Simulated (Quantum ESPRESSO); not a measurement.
## CrCuO2: orders under volume

How does volume change the magnetic state of CrCuO2?

Method: PBEsol with U = 3.5 eV on Cr d and U = 6 eV on Cu d (ortho-atomic projectors); plane waves with GBRV 1.5 PBEsol potentials, no spin-orbit coupling, in Quantum ESPRESSO 7.5.

### Step 1. Starting point

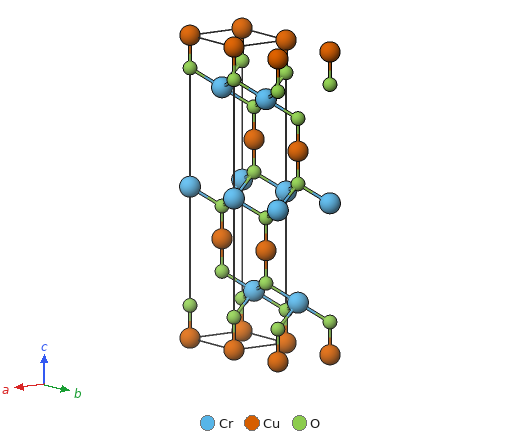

The starting structure, seen from a free direction (chromium blue, copper orange, oxygen green). 1×2×1 cells are drawn. This picture shows the conventional cell, with its axes. Some periodic images of atoms are drawn too.

The cell comes from the Crystallography Open Database.

### Step 2. Volume 0.94, ferro ++

All lengths scale alike; the factor is that of the volume. Atoms keep their fractional places. Seeded atoms are those given a starting moment.

File pw.in:

```
&CONTROL
  calculation = 'scf'
  prefix = 'pwscf'
  outdir = './tmp'
  pseudo_dir = './pseudo'
  disk_io = 'nowf'
  tprnfor = .true.
  tstress = .true.
/
&SYSTEM
  ibrav = 0
  nat = 4
  ntyp = 3
  ecutwfc = 40
  ecutrho = 280
  nbnd = 33
  occupations = 'smearing'
  smearing = 'fd'
  degauss = 0.00999582
  nspin = 2
  starting_magnetization(1) = 0.2143
  starting_magnetization(2) = 0.0526
  starting_magnetization(3) = 0
/
&ELECTRONS
  conv_thr = 8d-09
  electron_maxstep = 150
  mixing_beta = 0.3
/
ATOMIC_SPECIES
Cr     51.9961 cr_pbesol_v1.5.uspp.F.UPF
Cu     63.5460 cu_pbesol_v1.2.uspp.F.UPF
O      15.9990 o_pbesol_v1.2.uspp.F.UPF
CELL_PARAMETERS bohr
   2.7521039036    1.5889279296   10.5515519275
  -2.7521039036    1.5889279296   10.5515519275
   0.0000000000   -3.1778558592   10.5515519275
ATOMIC_POSITIONS crystal
Cr      0.5000000000    0.5000000000    0.5000000000
Cu      0.0000000000    0.0000000000    0.0000000000
O       0.1079200000    0.1079200000    0.1079200000
O       0.8920800000    0.8920800000    0.8920800000
K_POINTS automatic
8 8 8 0 0 0
HUBBARD {ortho-atomic}
U Cr-3d 3.5000
U Cu-3d 6.0000
```

Launch:

```bash
> OMP_NUM_THREADS=1 mpirun -n 2 pw.x -nk 2 -in pw.in > pw.out
```

The log of the run:

```text
Program PWSCF v.7.5 starts

     Message from routine setup:
     using ibrav=0 with symmetry is DISCOURAGED, use correct ibrav instead

     K-points division:     npool     =       2
     Subspace diagonalization in iterative solution of the eigenvalue problem:

     bravais-lattice index     =            0
     lattice parameter (alat)  =      11.0197  a.u.
     unit-cell volume          =     276.8450 (a.u.)^3
     number of atoms/cell      =            4
     number of atomic types    =            3
     number of electrons       =        45.00
     number of Kohn-Sham states=           33
     kinetic-energy cutoff     =      40.0000  Ry
     charge density cutoff     =     280.0000  Ry
     scf convergence threshold =      8.0E-09
     mixing beta               =       0.3000
     number of iterations used =            8  plain     mixing
     Exchange-correlation= SLA  PW   PSX  PSC
                           (   1   4  10   8   0   0   0)
     Hubbard projectors: ortho-atomic
     Hubbard parameters of DFT+U (Dudarev formulation) in eV:
     U(Cr-3d) =  3.5000
     U(Cu-3d) =  6.0000

     Internal variables: lda_plus_u =T, lda_plus_u_kind = 0

     Internal variables: orbital_resolved =F, hub_pot_fix =F, apply_U = F

     celldm(1)=  11.019710  celldm(2)=   0.000000  celldm(3)=   0.000000
     celldm(4)=   0.000000  celldm(5)=   0.000000  celldm(6)=   0.000000

     crystal axes: (cart. coord. in units of alat)
               a(1) = (   0.249744   0.144190   0.957516 )
               a(2) = (  -0.249744   0.144190   0.957516 )
               a(3) = (   0.000000  -0.288379   0.957516 )

     reciprocal axes: (cart. coord. in units 2 pi/alat)
               b(1) = (  2.002052  1.155885  0.348123 )
               b(2) = ( -2.002052  1.155885  0.348123 )
               b(3) = ( -0.000000 -2.311771  0.348123 )

     PseudoPot. # 1 for Cr read from file:
     cr_pbesol_v1.5.uspp.F.UPF
     Pseudo is Ultrasoft + core correction, Zval = 14.0

     PseudoPot. # 2 for Cu read from file:
     cu_pbesol_v1.2.uspp.F.UPF
     Pseudo is Ultrasoft + core correction, Zval = 19.0

     PseudoPot. # 3 for O  read from file:
     o_pbesol_v1.2.uspp.F.UPF
     Pseudo is Ultrasoft + core correction, Zval =  6.0

     atomic species   valence    mass     pseudopotential
     Cr               14.00    51.99610     Cr( 1.00)
     Cu               19.00    63.54600     Cu( 1.00)
     O                 6.00    15.99900     O ( 1.00)

     Starting magnetic structure
     atomic species   magnetization
     Cr              0.214
     Cu              0.053
     O               0.000

     12 Sym. Ops., with inversion, found

   Cartesian axes

     site n.     atom                  positions (alat units)
         1        Cr     tau(   1) = (   0.0000000   0.0000000   1.4362744  )
         2        Cu     tau(   2) = (   0.0000000   0.0000000   0.0000000  )
         3        O      tau(   3) = (   0.0000000   0.0000000   0.3100055  )
         4        O      tau(   4) = (  -0.0000000  -0.0000000   2.5625433  )

     number of k points=    65  Fermi-Dirac smearing, width (Ry)=  0.0100
                       cart. coord. in units 2pi/alat
        k(    1) = (   0.0000000   0.0000000   0.0000000), wk =   0.0019531
        k(    2) = (  -0.0000000  -0.2889713   0.0435154), wk =   0.0117188
        k(    3) = (  -0.0000000  -0.5779426   0.0870307), wk =   0.0117188
        k(    4) = (  -0.0000000  -0.8669140   0.1305461), wk =   0.0117188
        k(    5) = (   0.0000000   1.1558853  -0.1740614), wk =   0.0058594
        [... 60 further k-points ...]

     Dense  grid:    21969 G-vectors     FFT dimensions: (  60,  60,  60)

     Smooth grid:     9445 G-vectors     FFT dimensions: (  45,  45,  45)

     Check: negative core charge=   -0.000006
     Generating pointlists ...
     new r_m :   0.1378 (alat units)  1.5188 (a.u.) for type    1
     new r_m :   0.1279 (alat units)  1.4092 (a.u.) for type    2
     new r_m :   0.1279 (alat units)  1.4092 (a.u.) for type    3

     Initial potential from superposition of free atoms

     starting charge      43.0000, renormalised to      45.0000

     negative rho (up, down):  6.887E-04 4.414E-04

     STARTING HUBBARD OCCUPATIONS:

     =================== HUBBARD OCCUPATIONS ===================
     ------------------------ ATOM    1 ------------------------
     Tr[ns(  1)] (up, down, total) =   3.40000  0.00000  3.40000
     Atomic magnetic moment for atom   1 =   3.40000
     [... lines left out ...]
     ------------------------ ATOM    2 ------------------------
     Tr[ns(  2)] (up, down, total) =   5.00000  3.00000  8.00000
     Atomic magnetic moment for atom   2 =   2.00000
     [... lines left out ...]
     Number of occupied Hubbard levels =   11.4000

     Atomic wfc used for Hubbard projectors are orthogonalized

     Starting wfcs are   31 randomized atomic wfcs +    2 random wfcs

     Self-consistent Calculation

     iteration #  1     ecut=    40.00 Ry     beta= 0.30
     Davidson diagonalization with overlap
     ethr =  1.00E-02,  avg # of iterations =  5.5

     =================== HUBBARD OCCUPATIONS ===================
     ------------------------ ATOM    1 ------------------------
     Tr[ns(  1)] (up, down, total) =   3.39139  0.39583  3.78722
     Atomic magnetic moment for atom   1 =   2.99557
     [... lines left out ...]
     ------------------------ ATOM    2 ------------------------
     Tr[ns(  2)] (up, down, total) =   4.52701  3.38751  7.91453
     Atomic magnetic moment for atom   2 =   1.13950
     [... lines left out ...]
     Number of occupied Hubbard levels =   11.7017

     negative rho (up, down):  2.412E-04 1.135E-03

     total energy              =    -641.63523135 Ry
     estimated scf accuracy    <       4.77054811 Ry

     total magnetization       =     4.03 Bohr mag/cell
     absolute magnetization    =     4.32 Bohr mag/cell

     iteration #  2     ecut=    40.00 Ry     beta= 0.30
     Davidson diagonalization with overlap
     ethr =  1.00E-02,  avg # of iterations =  2.4

     negative rho (up, down):  1.194E-04 1.433E-03

     total energy              =    -643.03565716 Ry
     estimated scf accuracy    <       1.88543981 Ry

     total magnetization       =     2.99 Bohr mag/cell
     absolute magnetization    =     3.15 Bohr mag/cell

     [... further iterations left out ...]

     iteration # 14     ecut=    40.00 Ry     beta= 0.30
     Davidson diagonalization with overlap
     ethr =  3.68E-10,  avg # of iterations =  2.4

     negative rho (up, down):  0.000E+00 3.999E-03

     total energy              =    -643.23589223 Ry
     estimated scf accuracy    <       0.00000009 Ry

     total magnetization       =     3.00 Bohr mag/cell
     absolute magnetization    =     3.14 Bohr mag/cell

     iteration # 15     ecut=    40.00 Ry     beta= 0.30
     Davidson diagonalization with overlap
     ethr =  2.01E-10,  avg # of iterations =  1.9

     negative rho (up, down):  0.000E+00 3.999E-03

     Magnetic moment per site  (integrated on atomic sphere of radius R)
     atom   1 (R=0.138)  charge= 10.8339  magn=  2.4415
     atom   2 (R=0.128)  charge= 16.1703  magn=  0.0011
     atom   3 (R=0.128)  charge=  5.0817  magn= -0.0204
     atom   4 (R=0.128)  charge=  5.0817  magn= -0.0204

     End of self-consistent calculation

     =================== HUBBARD OCCUPATIONS ===================
     ------------------------ ATOM    1 ------------------------
     Tr[ns(  1)] (up, down, total) =   3.59303  0.59055  4.18357
     Atomic magnetic moment for atom   1 =   3.00248
     [... lines left out ...]
     ------------------------ ATOM    2 ------------------------
     Tr[ns(  2)] (up, down, total) =   4.74684  4.75057  9.49742
     Atomic magnetic moment for atom   2 =  -0.00373
     [... lines left out ...]
     Number of occupied Hubbard levels =   13.6810

     Number of k-points >= 100: set verbosity='high' to print the bands.

     the Fermi energy is    12.9670 ev

!    total energy              =    -643.23589226 Ry
     estimated scf accuracy    <          3.5E-09 Ry
     smearing contrib. (-TS)   =      -0.00000710 Ry
     internal energy E=F+TS    =    -643.23588516 Ry

     The total energy is F=E-TS. E is the sum of the following terms:
     one-electron contribution =    -404.59738043 Ry
     hartree contribution      =     227.15542871 Ry
     xc contribution           =     -75.45349278 Ry
     ewald contribution        =    -390.56353517 Ry
     Hubbard energy            =       0.22309451 Ry

     total magnetization       =     3.00 Bohr mag/cell
     absolute magnetization    =     3.14 Bohr mag/cell

     convergence has been achieved in  15 iterations

     negative rho (up, down):  0.000E+00 3.999E-03

     Forces acting on atoms (cartesian axes, Ry/au):

     atom    1 type  1   force =     0.00000000   -0.00000000   -0.00000000
     atom    2 type  2   force =     0.00000000    0.00000000    0.00000000
     atom    3 type  3   force =     0.00000000    0.00000000   -0.00264448
     atom    4 type  3   force =    -0.00000000   -0.00000000    0.00264448

     Total force =     0.003740     Total SCF correction =     0.000068

     Computing stress (Cartesian axis) and pressure

     negative rho (up, down):  0.000E+00 3.999E-03
          total   stress  (Ry/bohr**3)                   (kbar)     P=      154.95
   0.00096139  -0.00000000  -0.00000000          141.43       -0.00       -0.00
  -0.00000000   0.00096139  -0.00000000           -0.00      141.43       -0.00
  -0.00000000  -0.00000000   0.00123729           -0.00       -0.00      182.01

=------------------------------------------------------------------------------=
   JOB DONE.
=------------------------------------------------------------------------------=
```

Elapsed: 3.2 min, on 2 MPI ranks of Intel Xeon 6975P-C (Granite Rapids), shared host; peak memory 0.38 GiB; 6.4 min of CPU time.

Spin moment in the atom's sphere by atom:

```
atom  spin moment in the atom's sphere (μB)
 Cr1                                   2.44
 Cu2                                   0.00
  O3                                  -0.02
  O4                                  -0.02
```

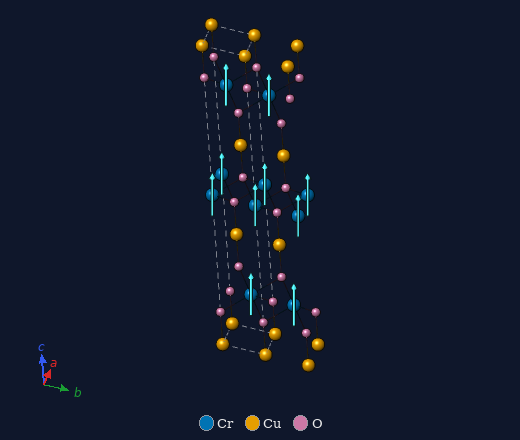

Spin moment in the atom's sphere as arrows, the longest 2.44 μB. Up and down stand for the sign. Arrows give size and sign along the axis of quantisation, drawn up and down the page. 1×2×1 conventional cells are drawn. Some periodic images of atoms are drawn too.

Numbers from this step:

```yaml
smearing_term_ts: 9.66e-5 eV
pressure: 15.50 GPa
magnetization: 3 μB
absolute_magnetization: 3.143 μB
final_state: ferromagnetic
```

The typed signs were not kept.

### Step 3. Volume 0.94, ferri +-

Edit pw.in of step 2 so:

```diff
@@ -15,3 +15,3 @@
   ecutrho = 280
-  nbnd = 33
+  nbnd = 32
   occupations = 'smearing'
@@ -21,3 +21,3 @@
   starting_magnetization(1) = 0.2143
-  starting_magnetization(2) = 0.0526
+  starting_magnetization(2) = -0.0526
   starting_magnetization(3) = 0
```

The log of the run:

```text
     [... lines left out ...]
Program PWSCF v.7.5 starts
     [... lines left out ...]
     number of atoms/cell      =            4
     [... lines left out ...]
     number of electrons       =        45.00
     number of Kohn-Sham states=           32
     kinetic-energy cutoff     =      40.0000  Ry
     charge density cutoff     =     280.0000  Ry
     scf convergence threshold =      8.0E-09
     [... lines left out ...]
     12 Sym. Ops., with inversion, found
     [... lines left out ...]
     number of k points=    65  Fermi-Dirac smearing, width (Ry)=  0.0100
     [... lines left out ...]
     iteration # 15     ecut=    40.00 Ry     beta= 0.30
     [... lines left out ...]
     Magnetic moment per site  (integrated on atomic sphere of radius R)
     atom   1 (R=0.138)  charge= 10.8339  magn=  2.4416
     atom   2 (R=0.128)  charge= 16.1704  magn=  0.0011
     atom   3 (R=0.128)  charge=  5.0817  magn= -0.0204
     atom   4 (R=0.128)  charge=  5.0817  magn= -0.0204
     [... lines left out ...]
     Tr[ns(  1)] (up, down, total) =   3.59304  0.59052  4.18357
     [... lines left out ...]
     Tr[ns(  2)] (up, down, total) =   4.74684  4.75061  9.49745
     [... lines left out ...]
     the Fermi energy is    12.9669 ev
!    total energy              =    -643.23589226 Ry
     estimated scf accuracy    <          1.5E-09 Ry
     smearing contrib. (-TS)   =      -0.00000710 Ry
     [... lines left out ...]
     total magnetization       =     3.00 Bohr mag/cell
     absolute magnetization    =     3.14 Bohr mag/cell
     convergence has been achieved in  15 iterations
     [... lines left out ...]
     Total force =     0.003729     Total SCF correction =     0.000009
     [... lines left out ...]
          total   stress  (Ry/bohr**3)                   (kbar)     P=      156.39
     [... lines left out ...]
```

The job ended after 3.1 min (2 MPI ranks; peak memory 0.37 GiB).

Spin moment in the atom's sphere by atom:

| atom | spin moment in the atom's sphere (μB) |
| --- | --- |
| Cr1 | 2.44 |
| Cu2 | 0.00 |
| O3 | -0.02 |
| O4 | -0.02 |

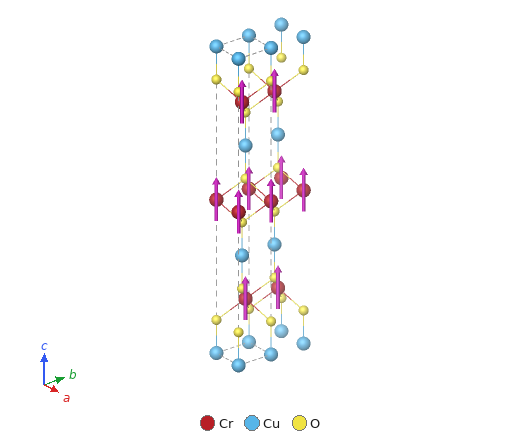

Spin moment in the atom's sphere as arrows, the longest 2.44 μB. Up and down stand for the sign. Arrows give size and sign along the axis of quantisation, drawn up and down the page. 1×2×1 conventional cells are drawn. Some periodic images of atoms are drawn too.

Numbers from this step:

```yaml
smearing_term_ts: 9.67e-5 eV
pressure: 15.64 GPa
magnetization: 3 μB
absolute_magnetization: 3.143 μB
final_state: ferromagnetic
```

The typed signs were not kept.

### Step 4. Volume 0.94, no spin polarisation

Edit pw.in of step 3 so:

```diff
@@ -15,3 +15,3 @@
   ecutrho = 280
-  nbnd = 32
+  nbnd = 31
   occupations = 'smearing'
@@ -19,6 +19,2 @@
   degauss = 0.00999582
-  nspin = 2
-  starting_magnetization(1) = 0.2143
-  starting_magnetization(2) = -0.0526
-  starting_magnetization(3) = 0
 /
```

The log of the run:

```text
     [... lines left out ...]
Program PWSCF v.7.5 starts
     [... lines left out ...]
     number of atoms/cell      =            4
     [... lines left out ...]
     number of electrons       =        45.00
     number of Kohn-Sham states=           31
     kinetic-energy cutoff     =      40.0000  Ry
     charge density cutoff     =     280.0000  Ry
     scf convergence threshold =      8.0E-09
     [... lines left out ...]
     12 Sym. Ops., with inversion, found
     [... lines left out ...]
     number of k points=    65  Fermi-Dirac smearing, width (Ry)=  0.0100
     [... lines left out ...]
     iteration # 15     ecut=    40.00 Ry     beta= 0.30
     [... lines left out ...]
     Tr[ns(  1)] =   4.31742
     [... lines left out ...]
     Tr[ns(  2)] =   9.49084
     [... lines left out ...]
     the Fermi energy is    12.7916 ev
!    total energy              =    -643.00233927 Ry
     estimated scf accuracy    <          3.3E-09 Ry
     smearing contrib. (-TS)   =      -0.02031547 Ry
     [... lines left out ...]
     convergence has been achieved in  15 iterations
     [... lines left out ...]
     Total force =     0.013308     Total SCF correction =     0.000037
     [... lines left out ...]
          total   stress  (Ry/bohr**3)                   (kbar)     P=       48.73
     [... lines left out ...]
```

The job ended after 90 s (2 MPI ranks; peak memory 0.27 GiB; 3 min of CPU time).

Numbers from this step:

- smearing term TS: 0.2764 eV
- pressure: 4.873 GPa
- final state: non-magnetic (no spin polarisation)

(Continued in part 2 of 2.)

[Logs and program files are shortened in this print: banners, set-up blocks, solver, clock and traceback lines can be left out without a mark of their own.]

[Logs are printed without paths, hosts, clocks, repeated set-up lines and the standing remarks that a program may print on its own settings, such as how far it seeks lower states.]

[Hosts, paths, dates, database ids (printed as entryN), source tags and the programs' standing remarks are cut or masked in the printed files.]

[Where a cell is said to come from a database of computed structures, the database is the Materials Project.]
